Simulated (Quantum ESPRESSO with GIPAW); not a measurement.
# How far the functional moves the shieldings of K₂Se

K₂Se in the cubic space group Fm3̄m. Shieldings were computed by the GIPAW method with PBEsol, Wu-Cohen and PBE in Quantum ESPRESSO, after the atoms had been relaxed in the given cell. Atoms, cutoff and mesh are the same in all of them. The shieldings leave out the macroscopic shape term, which is the same for all sites.

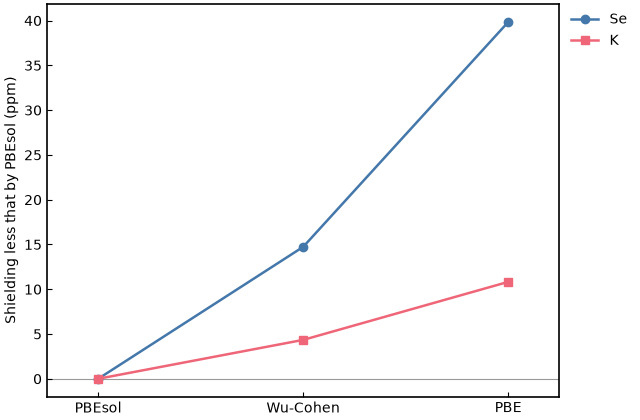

| site | neighbours | PBEsol (ppm) | Wu-Cohen (ppm) | PBE (ppm) |
| --- | --- | --- | --- | --- |
| Se | eight K at 3.32 Å | 1989.3 | 2004.0 | 2029.1 |
| K | four Se at 3.32 Å | 1036.9 | 1041.3 | 1047.8 |

Se answers more to the functional: its shielding spans 39.8 ppm, that of K only 10.8 ppm. Shieldings of different functionals shouldn't be mixed: a shift needs its reference from the same one.

Measured cost of this study's runs, whether or not they are used above (K2Se, 3 atoms, k-mesh 5×5×5, cutoff 55 Ry), all on 2 MPI ranks of Arm Neoverse V1, shared host:

| program | run | level | wall time |
| --- | --- | --- | --- |
| Quantum ESPRESSO's pw.x | SCF | PBEsol | 18 s |
| Quantum ESPRESSO's gipaw.x | NMR shieldings | PBEsol | 2.8 min |
| Quantum ESPRESSO's pw.x | SCF | Wu-Cohen | 18 s |
| Quantum ESPRESSO's gipaw.x | NMR shieldings | Wu-Cohen | 2.8 min |
| Quantum ESPRESSO's pw.x | SCF | PBE | 18 s |
| Quantum ESPRESSO's gipaw.x | NMR shieldings | PBE | 2.8 min |

Each time is that of one step. Some steps read the files of earlier runs, which need not all be listed here.

[This study's Quantum ESPRESSO runs used a patched development version (8.0dev).]
